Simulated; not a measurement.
# Be4W3S: one candidate of a structure search, part 2 of 4

The task: take a trial cell of Be4W3S to zero force and stress.

DFT PBE, scalar-relativistic, plane waves, PAW. Earlier steps stand in the parts before.

### Step 3. A loose first relaxation

input.yaml reads:

```yaml
crystal:
  lattice:
    - [4.87011002, 0.0, 0.0]
    - [0.0, 4.87011002, 0.0]
    - [0.0, 0.0, 4.87011002]
  atoms:
    - { symbol: Be, position: [0.24285305, 0.75714695, 0.75714695] }
    - { symbol: Be, position: [0.75714695, 0.75714695, 0.24285305] }
    - { symbol: Be, position: [0.75714695, 0.24285305, 0.75714695] }
    - { symbol: Be, position: [0.24285305, 0.24285305, 0.24285305] }
    - { symbol: W, position: [0.0, 0.0, 0.5] }
    - { symbol: W, position: [0.0, 0.5, 0.0] }
    - { symbol: W, position: [0.5, 0.0, 0.0] }
    - { symbol: S, position: [0.0, 0.0, 0.0] }
basis:
  ecutwfc: 420
kpoints:
  mp_grid: { grid: [4, 4, 4] }
hamiltonian:
  xc: pbe
scf:
  occupations: { method: gaussian, width: 0.1 }
  lower_state_search: "off"
output:
  forces: true
  stress: true
  eigenvalues: true
relax:
  adjacent_minimum: "off"
  f_tol: 0.04
  max_steps: 70
  cell: { stress_tol: 0.4 }
```

The run is started by

```bash
$ dft run input.yaml --threads 1 --pin off --max-ram 2048MiB --backend cpu --events-out ev --progress --plain --runs-dir out
```

Standard output:

```text
Warning: RAYON_NUM_THREADS=1 ignored (pool sized by the plan → 1); use --threads N
Engine: dft, aarch64-unknown-linux-gnu
Pseudopotentials: kind: paw
Pseudopotential: Be, paw, valence charge 2, recommended cutoff 420 eV (normal), Be.paw
Pseudopotential: W, paw, valence charge 14, recommended cutoff 420 eV (normal), W.paw
Pseudopotential: S, paw, valence charge 6, recommended cutoff 420 eV (normal), S.paw
Functional definition: PBE
  parameter kappa = 0.804
  parameter beta = 0.06672455060314922
  exchange = pbe_x(kappa = kappa, mu = beta*pi^2/3)
  correlation = pbe_c(beta = beta)
Crystal: 8 atoms, lattice volume = 115.509 Å³
Basis set: ecut = 420 eV, 2301 PW (Γ), exchange–correlation on 72×72×72 points (8 copies of the dense FFT grid, shifted against one another)
Bands: 36, of which v1, the nominal top of the filled ones, is band 28 counted from 1 (27 counted from 0)
Symmetry: 24 space group operations
Space group: P-43m (ITA 215), of the structure as read, at distance tolerance 4.9e-5 Å
k-points: 10 of 64 (time reversal used)
Non-local potential: Be, projectors of the file, l = 0: 2, l = 1: 2, l = 2: 1
Non-local potential: W, projectors of the file, l = 0: 3, l = 1: 2, l = 2: 2, l = 3: 1
Non-local potential: S, projectors of the file, l = 0: 2, l = 1: 2, l = 2: 2
PAW form: soft (Blöchl's): semilocal exchange-correlation on the pseudo side does not see the compensation charge
PAW one-centre angular grid: Be, 110 points (default); XC on 64 Gauss nodes
PAW one-centre angular grid: W, 590 points (default); XC on 64 Gauss nodes
PAW one-centre angular grid: S, 110 points (default); XC on 64 Gauss nodes
Initial density: superposition of atomic densities (neutral atoms: chi_scale 0, normalization atom), corrected by the library's trained network
Initial wavefunctions: pseudopotential atomic-orbital guess
Functional: x = pbe(κ = 0.804, μ = 0.2195149727645171), c = pbe(β = 0.06672455060314922)
SCF iter   1: F=—  HF=-32411.589652 eV  |F-HF|=—  |Δ(HF+E_count)|=         —  Δρ=1.18e-2  dr2=9.14e-2  ethr=1.77e-3  ⟨swp⟩=7.6  Hψ=1753  notcnv=0
preconditioner: auto → Kerker (q_TF=auto, 2.418 Å⁻¹)  [metal: Δε(μ)=0.040 eV  Ē_g=6.170 eV  σ=0.100 eV  W_gap=0.22  n_scr=26 (ndim 8)  ℏωp=19.5 eV  f_vac=0.004  D(μ)=4.32/eV (n_scr^D=32)]
SCF iter   2: F=—  HF=-32411.574673 eV  |F-HF|=—  |Δ(HF+E_count)|=   1.50e-2  Δρ=6.85e-3  dr2=3.63e-2  ethr=1.63e-4  ⟨swp⟩=1.0  Hψ=440  notcnv=0
SCF iter   3: F=—  HF=-32411.568665 eV  |F-HF|=—  |Δ(HF+E_count)|=   6.01e-3  Δρ=1.02e-3  dr2=1.02e-3  ethr=6.49e-5  ⟨swp⟩=2.0  Hψ=444  notcnv=0
SCF iter   4: F=—  HF=-32411.568635 eV  |F-HF|=—  |Δ(HF+E_count)|=   2.94e-5  Δρ=3.47e-4  dr2=1.43e-4  ethr=1.82e-6  ⟨swp⟩=2.0  Hψ=487  notcnv=0
SCF iter   5: F=—  HF=-32411.568673 eV  |F-HF|=—  |Δ(HF+E_count)|=   3.80e-5  Δρ=8.53e-5  dr2=8.20e-6  ethr=2.56e-7  ⟨swp⟩=2.0  Hψ=444  notcnv=0
SCF iter   6: F=—  HF=-32411.568685 eV  |F-HF|=—  |Δ(HF+E_count)|=   1.13e-5  Δρ=1.92e-5  dr2=4.68e-7  ethr=1.46e-8  ⟨swp⟩=2.0  Hψ=488  notcnv=0
SCF iter   7: F=-32411.568685 eV  HF=-32411.568685 eV  |F-HF|=4.42e-9  |Δ(HF+E_count)|=   2.16e-7  Δρ=3.72e-6  dr2=3.16e-8  ethr=1.79e-10  ⟨swp⟩=9.9  Hψ=1607  notcnv=0
SCF 1 converged in 7 iterations: F = -32411.568685 eV  dr2 = 3.16e-8
relax step   1: F+E_penalty+E_count = -32411.56868489 eV  Δ(F+E_penalty+E_count) = +0.000e0 eV  max|allowed force component| = 2.367e0 eV/Å  Δτ_max = 0.0000 Å  P = +26.679 GPa  Ω = 115.509 Å³  (7 SCF iters, dr2 threshold 1.00e-7 eV, accepted)
Crystal: 8 atoms, lattice volume = 123.502 Å³
Basis set: ecut = 420 eV, 2469 PW (Γ), exchange–correlation on 72×72×72 points (8 copies of the dense FFT grid, shifted against one another)
Initial density: handed on by an earlier stage of this run
Initial wavefunctions: those handed on with the density
iter 1 solved again at ethr=1.02e-3 eV; its pass at ethr=3.10e-3 eV (dr2=5.73e-1 eV) is discarded
SCF iter   1: F=—  HF=-32414.132799 eV  |F-HF|=—  |Δ(HF+E_count)|=         —  Δρ=1.45e-2  dr2=5.75e-1  ethr=1.02e-3  ⟨swp⟩=1.0  Hψ=1879  notcnv=0
preconditioner: auto → Kerker (q_TF=auto, 2.391 Å⁻¹)  [metal: Δε(μ)=0.074 eV  Ē_g=5.716 eV  σ=0.100 eV  W_gap=0.40  n_scr=26 (ndim 8)  ℏωp=18.9 eV  f_vac=0.001  D(μ)=5.37/eV (n_scr^D=32)]
SCF iter   2: F=—  HF=-32414.028961 eV  |F-HF|=—  |Δ(HF+E_count)|=   1.04e-1  Δρ=8.50e-3  dr2=2.21e-1  ethr=1.02e-3  ⟨swp⟩=1.0  Hψ=360  notcnv=0
SCF iter   3: F=—  HF=-32413.967279 eV  |F-HF|=—  |Δ(HF+E_count)|=   6.17e-2  Δρ=1.85e-3  dr2=4.46e-3  ethr=3.94e-4  ⟨swp⟩=2.0  Hψ=554  notcnv=0
SCF iter   4: F=—  HF=-32413.966992 eV  |F-HF|=—  |Δ(HF+E_count)|=   2.87e-4  Δρ=5.87e-4  dr2=1.04e-3  ethr=7.97e-6  ⟨swp⟩=2.4  Hψ=644  notcnv=0
SCF iter   5: F=—  HF=-32413.966841 eV  |F-HF|=—  |Δ(HF+E_count)|=   1.51e-4  Δρ=1.88e-4  dr2=5.54e-5  ethr=1.85e-6  ⟨swp⟩=2.0  Hψ=449  notcnv=0
SCF iter   6: F=—  HF=-32413.967024 eV  |F-HF|=—  |Δ(HF+E_count)|=   1.83e-4  Δρ=4.26e-5  dr2=4.72e-6  ethr=9.88e-8  ⟨swp⟩=2.0  Hψ=454  notcnv=0
SCF iter   7: F=-32413.967026 eV  HF=-32413.967026 eV  |F-HF|=2.03e-7  |Δ(HF+E_count)|=   1.25e-6  Δρ=1.74e-5  dr2=7.27e-7  ethr=1.43e-9  ⟨swp⟩=9.0  Hψ=1610  notcnv=0
SCF 2 converged in 7 iterations: F = -32413.967026 eV  dr2 = 7.27e-7
relax step   2: F+E_penalty+E_count = -32413.96702588 eV  Δ(F+E_penalty+E_count) = -2.398e0 eV  max|allowed force component| = 1.659e0 eV/Å  Δτ_max = 0.1086 Å  P = +9.676 GPa  Ω = 123.502 Å³  energy of the carried Pulay correction = -1.874e-3 eV  (7 SCF iters, dr2 threshold 8.00e-7 eV, accepted)
Crystal: 8 atoms, lattice volume = 123.884 Å³
iter 1 solved again at ethr=1.45e-3 eV; its pass at ethr=3.10e-3 eV (dr2=8.13e-1 eV) is discarded
SCF iter   1: F=—  HF=-32416.190971 eV  |F-HF|=—  |Δ(HF+E_count)|=         —  Δρ=1.65e-2  dr2=8.22e-1  ethr=1.45e-3  ⟨swp⟩=1.0  Hψ=1812  notcnv=0
preconditioner: auto → Kerker (q_TF=auto, 2.390 Å⁻¹)  [metal: Δε(μ)=0.054 eV  Ē_g=5.565 eV  σ=0.100 eV  W_gap=0.29  n_scr=26 (ndim 8)  ℏωp=18.9 eV  f_vac=0.000  D(μ)=5.55/eV (n_scr^D=56)]
SCF iter   2: F=—  HF=-32416.067228 eV  |F-HF|=—  |Δ(HF+E_count)|=   1.24e-1  Δρ=9.36e-3  dr2=2.80e-1  ethr=1.45e-3  ⟨swp⟩=1.0  Hψ=360  notcnv=0
preconditioner: auto → Resta (q_TF=auto, 2.390 Å⁻¹)  ε∞=12.5  [insulator: Δε(μ)=0.123 eV  Ē_g=5.564 eV  σ=0.100 eV  W_gap=0.59  n_scr=26 (ndim 8)  ℏωp=18.9 eV  f_vac=0.000  D(μ)=4.05/eV (n_scr^D=26)  ε∞_Penn≈12.5]
SCF iter   3: F=—  HF=-32415.996618 eV  |F-HF|=—  |Δ(HF+E_count)|=   7.06e-2  Δρ=1.37e-3  dr2=6.08e-3  ethr=4.99e-4  ⟨swp⟩=2.2  Hψ=549  notcnv=0
SCF iter   4: F=—  HF=-32415.995555 eV  |F-HF|=—  |Δ(HF+E_count)|=   1.06e-3  Δρ=4.56e-4  dr2=2.40e-4  ethr=1.09e-5  ⟨swp⟩=2.2  Hψ=549  notcnv=0
SCF iter   5: F=—  HF=-32415.995576 eV  |F-HF|=—  |Δ(HF+E_count)|=   2.15e-5  Δρ=8.75e-5  dr2=1.75e-5  ethr=4.28e-7  ⟨swp⟩=2.1  Hψ=451  notcnv=0
SCF iter   6: F=-32415.995578 eV  HF=-32415.995578 eV  |F-HF|=5.70e-8  |Δ(HF+E_count)|=   1.34e-6  Δρ=1.80e-5  dr2=4.22e-7  ethr=1.43e-9  ⟨swp⟩=7.3  Hψ=1669  notcnv=0
SCF 3 converged in 6 iterations: F = -32415.995578 eV  dr2 = 4.22e-7
relax step   3: F+E_penalty+E_count = -32415.99557776 eV  Δ(F+E_penalty+E_count) = -2.029e0 eV  max|allowed force component| = 1.310e0 eV/Å  Δτ_max = 0.1991 Å  P = -1.009 GPa  Ω = 123.884 Å³  energy of the carried Pulay correction = -1.960e-3 eV  (6 SCF iters, dr2 threshold 8.00e-7 eV, accepted)
[... 11 lines left out ...]
relax step   4: F+E_penalty+E_count = -32418.01007057 eV  Δ(F+E_penalty+E_count) = -2.014e0 eV  max|allowed force component| = 1.432e0 eV/Å  Δτ_max = 0.1950 Å  P = -6.689 GPa  Ω = 119.343 Å³  energy of the carried Pulay correction = -9.146e-4 eV  (7 SCF iters, dr2 threshold 8.00e-7 eV, accepted)
[... 12 lines left out ...]
relax step   5: F+E_penalty+E_count = -32420.21962486 eV  Δ(F+E_penalty+E_count) = -2.210e0 eV  max|allowed force component| = 1.231e0 eV/Å  Δτ_max = 0.1953 Å  P = -9.222 GPa  Ω = 113.176 Å³  energy of the carried Pulay correction = +5.715e-4 eV  (7 SCF iters, dr2 threshold 8.00e-7 eV, accepted)
[... 10 lines left out ...]
relax step   6: F+E_penalty+E_count = -32421.43075331 eV  Δ(F+E_penalty+E_count) = -1.211e0 eV  max|allowed force component| = 3.185e-1 eV/Å  Δτ_max = 0.1936 Å  P = -4.255 GPa  Ω = 105.158 Å³  energy of the carried Pulay correction = +2.628e-3 eV  (6 SCF iters, dr2 threshold 8.00e-7 eV, accepted)
[... 12 lines left out ...]
relax step   7: F+E_penalty+E_count = -32421.48086450 eV  Δ(F+E_penalty+E_count) = -5.011e-2 eV  max|allowed force component| = 1.392e-2 eV/Å  Δτ_max = 0.0236 Å  P = -2.089 GPa  Ω = 103.864 Å³  energy of the carried Pulay correction = +2.974e-3 eV  (6 SCF iters, dr2 threshold 8.00e-7 eV, accepted)
[... 11 lines left out ...]
relax step   8: F+E_penalty+E_count = -32421.49007887 eV  Δ(F+E_penalty+E_count) = -9.214e-3 eV  max|allowed force component| = 3.513e-3 eV/Å  Δτ_max = 0.0026 Å  P = +0.082 GPa  Ω = 102.485 Å³  energy of the carried Pulay correction = +3.347e-3 eV  (6 SCF iters, dr2 threshold 8.00e-7 eV, accepted)
Basis set: ecut = 420 eV, 2007 PW (Γ), exchange–correlation on 64×64×64 points (8 copies of the dense FFT grid, shifted against one another)
Initial wavefunctions: pseudopotential atomic-orbital guess (no wavefunctions were taken with the density)
iter 1 solved again at ethr=1.30e-7 eV; its pass at ethr=3.10e-3 eV (dr2=7.29e-5 eV) is discarded
SCF iter   1: F=—  HF=-32421.487475 eV  |F-HF|=—  |Δ(HF+E_count)|=         —  Δρ=1.91e-4  dr2=5.05e-6  ethr=1.30e-7  ⟨swp⟩=3.4  Hψ=2552  notcnv=0
preconditioner: auto → Kerker (q_TF=auto, 2.467 Å⁻¹)  [metal: Δε(μ)=0.042 eV  Ē_g=6.348 eV  σ=0.100 eV  W_gap=0.23  n_scr=26 (ndim 8)  ℏωp=20.7 eV  f_vac=0.000  D(μ)=4.49/eV (n_scr^D=32)]
SCF iter   2: F=—  HF=-32421.487762 eV  |F-HF|=—  |Δ(HF+E_count)|=   2.87e-4  Δρ=1.01e-4  dr2=1.36e-6  ethr=9.03e-9  ⟨swp⟩=2.5  Hψ=657  notcnv=0
SCF iter   3: F=—  HF=-32421.487763 eV  |F-HF|=—  |Δ(HF+E_count)|=   7.65e-7  Δρ=4.62e-6  dr2=1.11e-8  ethr=2.43e-9  ⟨swp⟩=3.0  Hψ=643  notcnv=0
iter 4 did not close the SCF: its close was put off for the readings that it lacked (scf_convergence_deferred on its scf_iter line)
SCF iter   4: F=-32421.487763 eV  HF=-32421.487763 eV  |F-HF|=6.55e-10  |Δ(HF+E_count)|=  5.89e-10  Δρ=1.45e-6  dr2=1.50e-9  ethr=1.99e-11  ⟨swp⟩=2.5  Hψ=520  notcnv=0
iter 5 did not close the SCF: its close was put off for the readings that it lacked (scf_convergence_deferred on its scf_iter line)
SCF iter   5: F=-32421.487763 eV  HF=-32421.487763 eV  |F-HF|=1.09e-11  |Δ(HF+E_count)|=  1.49e-10  Δρ=1.40e-7  dr2=2.21e-11  ethr=2.68e-12  ⟨swp⟩=2.0  Hψ=505  notcnv=0
SCF iter   6: F=-32421.487763 eV  HF=-32421.487763 eV  |F-HF|=2.55e-11  |Δ(HF+E_count)|=    0.00e0  Δρ=3.08e-8  dr2=1.40e-12  ethr=1.00e-12  ⟨swp⟩=1.7  Hψ=801  notcnv=0
SCF 9 converged in 6 iterations: F = -32421.487763 eV  dr2 = 1.40e-12
relax step   9: F+E_penalty+E_count = -32421.48776310 eV  Δ(F+E_penalty+E_count) = +2.316e-3 eV  max|allowed force component| = 3.462e-3 eV/Å  Δτ_max = 0.0000 Å  P = +0.062 GPa  Ω = 102.485 Å³  stress off target by 6.18e-2 GPa  SCF on the basis re-selected at this cell (its energy is not comparable with the rows above)  (6 SCF iters)
basis re-selected at this cell: Δ(F+E_penalty+E_count) = +2.316e-3 eV, ΔP = -0.020 GPa vs the last step (what re-selecting the basis moved, of the pressure what is left beyond the Pulay correction that the steps carried, after the strain that the cell walked since its last selection, with what the two solves' SCF thresholds leave and, on support functions, any second-order correction that the steps lacked; it is no measure of the basis error at this ecutwfc). The dense FFT grid was sized anew with the basis: this SCF ran on 32×32×32 points, the steps before it on 36×36×36, so part of this shift can come from that change (see relax.cell in the input reference). This SCF's stress stands 6.18e-2 GPa from its target on what of the cell is left free (relax.cell.stress_tol is 4.00e-1 GPa) and its largest allowed force component is 3.46e-3 eV/Å (relax.f_tol is 4.00e-2 eV/Å): within both
SCF converged after 6 iterations
Free energy (F): -32421.487763 eV
Harris-Foulkes:  -32421.487763 eV  (|F-HF|=2.55e-11)
Internal energy: -32421.465309 eV  (E = F + TS)
E sigma→0 (E₀):  -32421.476536 eV
Entropy (-TS):   -0.022454 eV (-2.807 meV/atom)
Fermi energy:    13.845680 eV
--- Per-component energies (eV) ---
  E_band       = -487.580743
  E_kinetic    = 1547.349617
  E_local      = -3284.573430  (includes V_loc(G=0)·N_el)
  E_nonlocal   = 54.893629
  E_hartree    = 1234.210207
  E_xc         = -974.896761
  E_vxc        = -884.551042  (∫ρ·V_xc dr)
  E_paw        = -26528.746200  (= ΣΔE_a)
  E_vpaw       = -389.119775  (= ΣTr[D̂ρ^β])
  E_aug_tail   = -0.000162  (compensation charges beyond the density's cutoff)
  E_ewald      = -4469.702210
  E_smearing   = -0.022454  (= −TS)
  E_closure    = -0.000000  (closes the sum)
  Σ components = -32421.487763   (vs F -32421.487763, Δ=0.00e0)
--- Forces (eV/Å), atoms counted from 1 ---
  atom   1  Be    -0.00346153     0.00346153     0.00346153
  atom   2  Be     0.00346153     0.00346153    -0.00346153
  atom   3  Be     0.00346153    -0.00346153     0.00346153
  atom   4  Be    -0.00346153    -0.00346153    -0.00346153
  atom   5  W      0.00000000     0.00000000     0.00000000
  atom   6  W      0.00000000     0.00000000    -0.00000000
  atom   7  W      0.00000000    -0.00000000    -0.00000000
  atom   8  S      0.00000000     0.00000000    -0.00000000
  max |Σ_I F_I| component: 5.77e-17 eV/Å
--- Stress (GPa, compression-positive) ---
        0.061797       0.000000      -0.000000
        0.000000       0.061797       0.000000
       -0.000000       0.000000       0.061797
  P = ⅓ Tr σ = 0.0618 GPa (0.618 kbar)
--- Band table (eV; the first three rows and the last of 10) ---
  k-point 0: bands = ["-59.8499", "-59.8349", "-59.8349", "-24.4609", "-24.4609", "-24.4609", "-24.0034", "-24.0034", "-24.0034", "-23.9976", "-23.9976", "-23.9976", "-2.9315", "6.0872", "8.2322", "8.2322", "8.2322", "9.9445", "9.9445", "10.0345", "10.0345", "10.0345", "11.7082", "12.8612", "12.8612", "12.8612", "13.1987", "13.1987", "14.2463", "14.2463", "14.2463", "16.4059", "16.4059", "16.4059", "16.5576", "17.3594"]
  k-point 1: bands = ["-59.8480", "-59.8368", "-59.8349", "-24.4555", "-24.4554", "-24.4554", "-24.0161", "-24.0071", "-24.0071", "-23.9997", "-23.9997", "-23.9986", "-2.6578", "6.0967", "7.0994", "7.9359", "7.9359", "9.4528", "10.0910", "10.3470", "10.3470", "10.4947", "11.4748", "12.8017", "12.8241", "12.8241", "13.2355", "13.5213", "14.9091", "14.9091", "15.1979", "15.8621", "15.8621", "15.9887", "16.4555", "17.1021"]
  k-point 2: bands = ["-59.8449", "-59.8398", "-59.8349", "-24.4498", "-24.4498", "-24.4497", "-24.0290", "-24.0125", "-24.0125", "-24.0003", "-24.0003", "-23.9995", "-2.3455", "5.3177", "7.6571", "7.7163", "7.7163", "8.1575", "10.1974", "10.5060", "10.5060", "11.4871", "12.2067", "12.2670", "13.0930", "13.0930", "13.2409", "13.2721", "13.4796", "15.0427", "15.0427", "15.8607", "15.8607", "16.4538", "16.8392", "17.1645"]
  k-point 9: bands = ["-59.8398", "-59.8398", "-59.8398", "-24.6640", "-24.3389", "-24.3389", "-24.0916", "-24.0916", "-24.0916", "-23.9352", "-23.9352", "-23.9352", "-1.0233", "4.9743", "4.9743", "4.9743", "7.7388", "10.5660", "10.5660", "10.5660", "11.2950", "11.2950", "11.2950", "12.2909", "12.7862", "12.7862", "12.7862", "13.6001", "13.6001", "16.2667", "16.2667", "16.2667", "16.5659", "16.5659", "16.5659", "19.0022"]
--- Relaxed structure (8 steps of the walk, 8 accepted, 1 SCFs on fresh bases) ---
  F+E_penalty+E_count = -32421.48776310 eV   max|allowed force component| = 3.462e-3 eV/Å   (the final SCF, on the basis selected at the relaxed cell)
  cell:  # Å, volume = 102.4848 Å³
    - [4.679720162344001, 8.104955182629619e-34, 3.883958879104875e-33]
    - [-7.623472696532806e-34, 4.679720162344001, 1.3351109683298926e-33]
    - [3.91605771126864e-33, 1.6169788401563778e-33, 4.679720162344001]
  atoms:
    - { symbol: Be, position: [0.3460740487314904, 0.6539259512685096, 0.6539259512685096] }
    - { symbol: Be, position: [0.6539259512685096, 0.6539259512685095, 0.3460740487314904] }
    - { symbol: Be, position: [0.6539259512685096, 0.3460740487314904, 0.6539259512685096] }
    - { symbol: Be, position: [0.3460740487314904, 0.3460740487314904, 0.3460740487314904] }
    - { symbol: W, position: [-1.5138415236256672e-18, -1.124249955045533e-18, 0.5] }
    - { symbol: W, position: [-1.5138415236256663e-18, 0.5, -1.4470543975833583e-18] }
    - { symbol: W, position: [0.5, -1.1242499550455324e-18, -1.4470543975833587e-18] }
    - { symbol: S, position: [-1.513841523625669e-18, -1.1242499550455322e-18, -1.4470543975833585e-18] }
```

Wall time 67 s (1 thread of Arm Neoverse N1, shared host); peak memory 0.35 GiB.

Step by step:

| step | energy from step 1 (eV/cell) | largest force component (eV/Å) | pressure (GPa) | volume (Å³) |
| --- | --- | --- | --- | --- |
| 1 | 0.0000 | 2.3665 | 26.68 | 115.51 |
| 2 | -2.3983 | 1.6592 | 9.68 | 123.50 |
| 3 | -4.4269 | 1.3098 | -1.01 | 123.88 |
| 4 | -6.4414 | 1.4317 | -6.69 | 119.34 |
| 5 | -8.6509 | 1.2308 | -9.22 | 113.18 |
| 6 | -9.8621 | 0.3185 | -4.26 | 105.16 |
| 7 | -9.9122 | 0.0139 | -2.09 | 103.86 |
| 8 | -9.9214 | 0.0035 | 0.08 | 102.48 |
| 9 | -9.9191 | 0.0035 | 0.06 | 102.48 |

Step 1 is the start. Step 9 repeats the geometry before it on a plane-wave basis chosen anew for that cell, so its energy need not be comparable with the rows above.

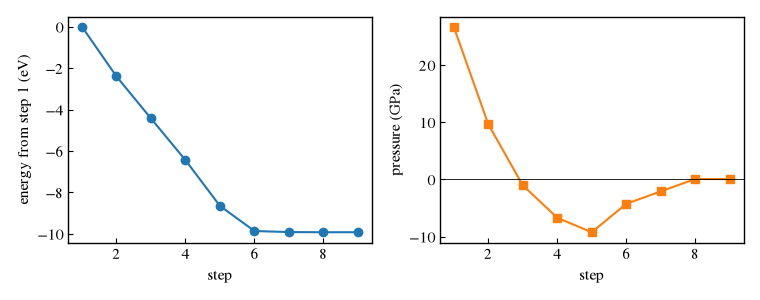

Energy and pressure along the relaxation.

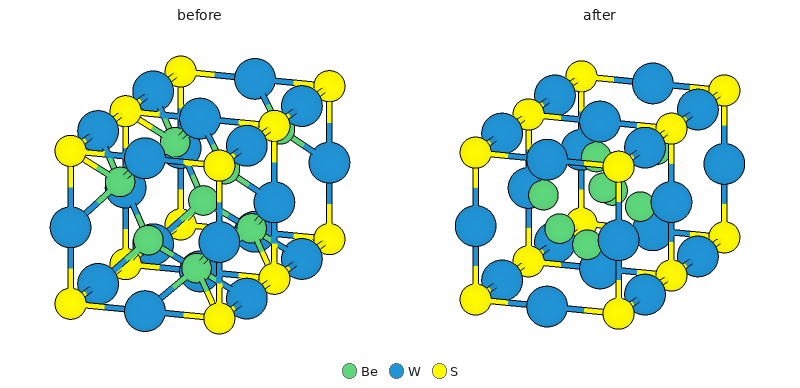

The structure before (left) and after (right) the relaxation, drawn at the same scale.

|  | before | after | change |
| --- | --- | --- | --- |
| a (Å) | 4.870 | 4.680 | -3.9 % |
| b (Å) | 4.870 | 4.680 | -3.9 % |
| c (Å) | 4.870 | 4.680 | -3.9 % |
| volume (Å³/atom) | 14.44 | 12.81 | -11.3 % |
| shortest distance (Å) | 2.049 | 2.037 | -0.5 % |
| space group (0.01 Å) | P-43m | P-43m | same |

Forces and stress were held to the start's 24 operations: a distortion of lower symmetry was not tested.

[end of part 2 of 4]
